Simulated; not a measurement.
## Two runs on Ge

System: Ge (2 atoms in the cell).
Method of run A: DFT r2SCAN, scalar-relativistic, plane waves, PAW, no spin polarisation.

The structure derives from a Materials Project entry. Text and figures count atoms from 1; the logs count them from 0 in places.

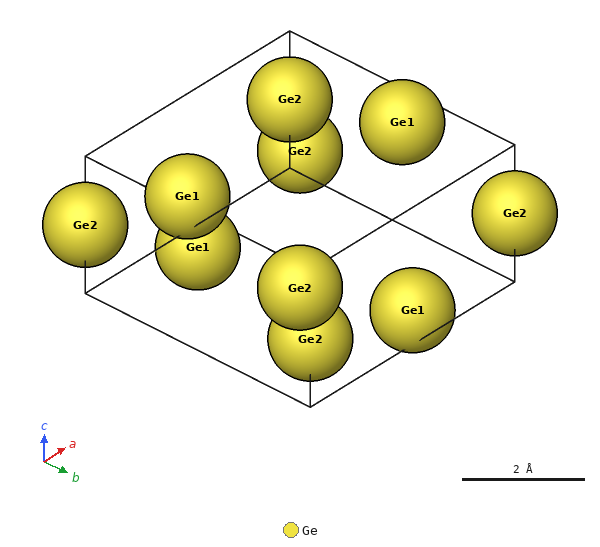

**Figure 1.** The structure as given in the input (spheres-only view of the cell 2 times as large as that of the calculation, set on its symmetry axes, seen at an oblique angle; atoms are numbered from 1 in the order of the input). An atom can appear more than once, as a periodic image.

## Input file, run A
```yaml
crystal:
  lattice:
    - [-2.4972550274, 2.4972550274, 1.3554902639]
    - [2.4972550274, -2.4972550274, 1.3554902639]
    - [2.4972550274, 2.4972550274, -1.3554902639]
  atoms:
    - { symbol: Ge, position: [0.25, 0.75, 0.5] }
    - { symbol: Ge, position: [0.5, 0.5, 0.0] }
basis:
  ecutwfc: 500
kpoints:
  mp_grid: { grid: [20, 20, 20] }
hamiltonian:
  xc: r2scan
scf:
  occupations: { method: gaussian, width: 0.15 }
output:
  forces: true
  stress: true
  eigenvalues: true
```

Command:
```bash
dft run input.yaml --threads 1 --pin off --max-ram 2560MiB --backend cpu --events-out ev --progress --plain --runs-dir out
```

Hardware: 1 thread of Intel Xeon @ 2.50GHz (Skylake/Cascade Lake), 189 GiB of memory available, shared host.

## Output, shortened to warnings, some set-up lines, iterations and results (run A)
```
Basis set: ecut = 500 eV, 845 PW (Γ), exchange–correlation on 120×120×120 points (64 copies of the dense FFT grid, shifted against one another)
Symmetry: 16 space group operations
k-points: 641 of 8000
Initial density: superposition of atomic densities (neutral atoms: chi_scale 0, normalization atom), corrected by the library's trained network
[...]
SCF iter   1: F=—  HF=-8604.950261 eV  |F-HF|=—  |Δ(HF+E_count)|=         —  Δρ=7.52e-3  dr2=6.31e-3  dr2_τ=3.25e-3  ethr=1.77e-3  ⟨swp⟩=5.1  Hψ=47708  notcnv=0
SCF iter   2: F=—  HF=-8604.990607 eV  |F-HF|=—  |Δ(HF+E_count)|=   4.03e-2  Δρ=2.77e-3  dr2=1.31e-3  dr2_τ=2.87e-5  ethr=2.25e-5  ⟨swp⟩=2.0  Hψ=28106  notcnv=0  defer=83
SCF iter   3: F=—  HF=-8604.991320 eV  |F-HF|=—  |Δ(HF+E_count)|=   7.13e-4  Δρ=1.96e-3  dr2=7.53e-4  dr2_τ=7.66e-6  ethr=4.68e-6  ⟨swp⟩=1.8  Hψ=13723  notcnv=0  defer=83
SCF iter   4: F=—  HF=-8604.991818 eV  |F-HF|=—  |Δ(HF+E_count)|=   4.98e-4  Δρ=3.54e-4  dr2=2.46e-5  dr2_τ=2.86e-7  ethr=2.69e-6  ⟨swp⟩=2.0  Hψ=14042  notcnv=0  defer=83
SCF iter   5: F=—  HF=-8604.991827 eV  |F-HF|=—  |Δ(HF+E_count)|=   9.60e-6  Δρ=1.03e-4  dr2=3.83e-6  dr2_τ=3.38e-8  ethr=8.80e-8  ⟨swp⟩=2.4  Hψ=20487  notcnv=0  defer=83
SCF iter   6: F=-8604.991830 eV  HF=-8604.991830 eV  |F-HF|=1.66e-8  |Δ(HF+E_count)|=   2.69e-6  Δρ=1.14e-5  dr2=2.18e-8  dr2_τ=3.30e-10  ethr=3.57e-10  ⟨swp⟩=3.6  Hψ=48265  …
SCF 1 converged in 6 iterations: F = -8604.991830 eV  dr2 = 2.18e-8
SCF converged after 6 iterations
Free energy (F): -8604.991830 eV
Harris-Foulkes:  -8604.991830 eV  (|F-HF|=1.66e-8)
Internal energy: -8604.984547 eV  (E = F + TS)
E sigma→0 (E₀):  -8604.988188 eV
Entropy (-TS):   -0.007283 eV (-3.642 meV/atom)
Fermi energy:    12.575957 eV
--- Per-component energies (eV) ---
  E_band       = -202.948746
  E_kinetic    = 224.297300
  E_local      = -4144.014495  (includes V_loc(G=0)·N_el)
  E_nonlocal   = 837.298251
  E_hartree    = 1827.357562
  E_xc         = -139.815183
  E_vxc        = -138.263374  (∫ρ·V_xc dr)
  E_paw        = -4064.840865  (= ΣΔE_a)
  E_vpaw       = -644.795814  (= ΣTr[D̂ρ^β])
  E_aug_tail   = 0.000035  (compensation charges beyond the density's cutoff)
  E_vtau       = 7.816317  (kinetic-family band-sum trace: ∫τ·v_τ [+ j·A + Jᵃ·Aᵃ] dr)
  E_ewald      = -3143.095620
  E_core_change = -2.171532  (= ΣΔE_core)
  E_smearing   = -0.007283  (= −TS)
  E_closure    = -0.000000  (closes the sum)
  Σ components = -8604.991830   (vs F -8604.991830, Δ=0.00e0)
--- Forces (eV/Å), atoms counted from 1 ---
  atom   1  Ge    -0.00000000     0.00000000     0.00000000
  atom   2  Ge     0.00000000    -0.00000000     0.00000000
  max |Σ_I F_I| component: 1.39e-17 eV/Å
--- Stress (GPa, compression-positive) ---
        9.054658       0.000000       0.000000
        0.000000       9.054658       0.000000
        0.000000      -0.000000      10.642320
  P = ⅓ Tr σ = 9.5839 GPa (95.839 kbar)
```

For run B the input was changed thus:
```diff
-    - [-2.4972550274, 2.4972550274, 1.3554902639]
-    - [2.4972550274, -2.4972550274, 1.3554902639]
-    - [2.4972550274, 2.4972550274, -1.3554902639]
+    - [-2.6517244106, 2.6517244106, 1.3554902639]
+    - [2.6517244106, -2.6517244106, 1.3554902639]
+    - [2.6517244106, 2.6517244106, -1.3554902639]
```

Predict how the results change.

With the same functional and potentials, run B lies 29.3 meV per atom lower. The pressure goes from 9.58 to −1.26 GPa. The volume per atom goes from 16.91 to 19.06 Å³. The number of SCF iterations is the same. The plane waves at Γ go from 845 to 957.

## Output, shortened to warnings, some set-up lines, iterations and results (run B)
```
Basis set: ecut = 500 eV, 957 PW (Γ), exchange–correlation on 120×120×120 points (64 copies of the dense FFT grid, shifted against one another)
Symmetry: 16 space group operations
k-points: 641 of 8000
Initial density: superposition of atomic densities (neutral atoms: chi_scale 0, normalization atom), corrected by the library's trained network
[...]
SCF iter   1: F=—  HF=-8605.027145 eV  |F-HF|=—  |Δ(HF+E_count)|=         —  Δρ=7.06e-3  dr2=5.91e-3  dr2_τ=1.49e-3  ethr=1.77e-3  ⟨swp⟩=5.1  Hψ=47466  notcnv=0
SCF iter   2: F=—  HF=-8605.049511 eV  |F-HF|=—  |Δ(HF+E_count)|=   2.24e-2  Δρ=2.58e-3  dr2=1.11e-3  dr2_τ=2.23e-5  ethr=2.11e-5  ⟨swp⟩=2.0  Hψ=27855  notcnv=0  defer=47
SCF iter   3: F=—  HF=-8605.050210 eV  |F-HF|=—  |Δ(HF+E_count)|=   6.99e-4  Δρ=1.37e-3  dr2=3.14e-4  dr2_τ=5.15e-6  ethr=3.97e-6  ⟨swp⟩=1.9  Hψ=12484  notcnv=0  defer=47
SCF iter   4: F=—  HF=-8605.050429 eV  |F-HF|=—  |Δ(HF+E_count)|=   2.18e-4  Δρ=2.92e-5  dr2=1.63e-7  dr2_τ=1.26e-8  ethr=1.12e-6  ⟨swp⟩=2.0  Hψ=14072  notcnv=0  defer=47
SCF iter   5: F=—  HF=-8605.050428 eV  |F-HF|=—  |Δ(HF+E_count)|=   8.20e-7  Δρ=6.97e-6  dr2=1.15e-8  dr2_τ=1.36e-10  ethr=5.81e-10  ⟨swp⟩=2.0  Hψ=20554  notcnv=0  defer=47
SCF iter   6: F=-8605.050428 eV  HF=-8605.050428 eV  |F-HF|=9.75e-10  |Δ(HF+E_count)|=   3.34e-8  Δρ=1.14e-6  dr2=3.86e-10  dr2_τ=4.68e-12  ethr=4.10e-11  ⟨swp⟩=2.4  Hψ=37883 …
SCF 1 converged in 6 iterations: F = -8605.050428 eV  dr2 = 3.86e-10
SCF converged after 6 iterations
Free energy (F): -8605.050428 eV
Harris-Foulkes:  -8605.050428 eV  (|F-HF|=9.75e-10)
Internal energy: -8605.041442 eV  (E = F + TS)
E sigma→0 (E₀):  -8605.045935 eV
Entropy (-TS):   -0.008986 eV (-4.493 meV/atom)
Fermi energy:    10.602522 eV
--- Per-component energies (eV) ---
  E_band       = -251.920340
  E_kinetic    = 220.454130
  E_local      = -4342.523699  (includes V_loc(G=0)·N_el)
  E_nonlocal   = 835.497553
  E_hartree    = 1902.553360
  E_xc         = -137.947665
  E_vxc        = -135.693823  (∫ρ·V_xc dr)
  E_paw        = -4063.605155  (= ΣΔE_a)
  E_vpaw       = -642.530156  (= ΣTr[D̂ρ^β])
  E_aug_tail   = 0.000032  (compensation charges beyond the density's cutoff)
  E_vtau       = 7.769186  (kinetic-family band-sum trace: ∫τ·v_τ [+ j·A + Jᵃ·Aᵃ] dr)
  E_ewald      = -3017.298467
  E_core_change = -2.171532  (= ΣΔE_core)
  E_smearing   = -0.008986  (= −TS)
  E_closure    = -0.000000  (closes the sum)
  Σ components = -8605.050428   (vs F -8605.050428, Δ=0.00e0)
--- Forces (eV/Å), atoms counted from 1 ---
  atom   1  Ge    -0.00000000     0.00000000     0.00000000
  atom   2  Ge    -0.00000000     0.00000000     0.00000000
  max |Σ_I F_I| component: 2.08e-17 eV/Å
--- Stress (GPa, compression-positive) ---
       -3.366275       0.000000       0.000000
        0.000000      -3.366275       0.000000
       -0.000000       0.000000       2.939731
  P = ⅓ Tr σ = -1.2643 GPa (-12.643 kbar)
```

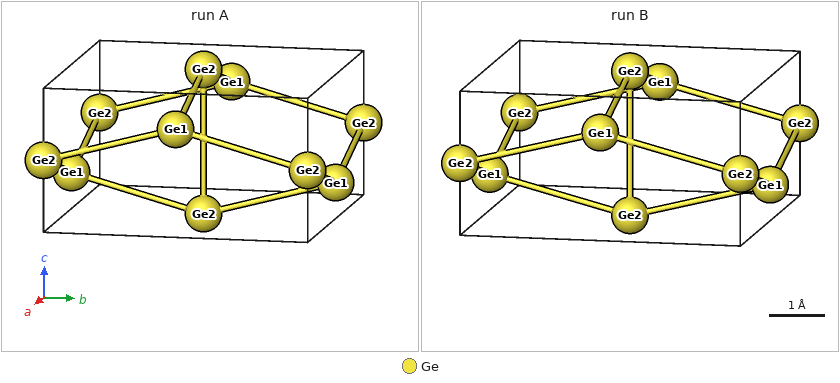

**Figure 2.** The two input geometries at one scale (ball-and-stick view of the cell 2 times as large as that of the calculation, set on its symmetry axes, seen slightly off an axis). No atom moves by more than 0.005 Å relative to the cell. Cell: a = b 4.995 → 5.303 Å (+6.2 %), c stays at 2.711 Å. Volume +12.8 %. Among the contacts that change: Ge1–Ge2 2.588 → 2.737 Å.

## The two runs side by side

```tsv
quantity	run A	run B
outcome	converged	converged
free energy per atom (eV)	−4302.4959	−4302.5252
energy per atom, smearing taken to zero (eV)	−4302.4941	−4302.5230
gap on the mesh (eV)	0.00	0.00
pressure (GPa)	9.58	−1.26
volume per atom (Å³)	16.91	19.06
largest force (eV/Å)	0.000	0.000
SCF iterations	6	6
irreducible k-points	641	641
plane waves at Γ	845	957
wall time (shared host)	85 s	79 s
```

For run A: The cell is under a pressure of 9.6 GPa at this level, so it is not at its equilibrium volume.
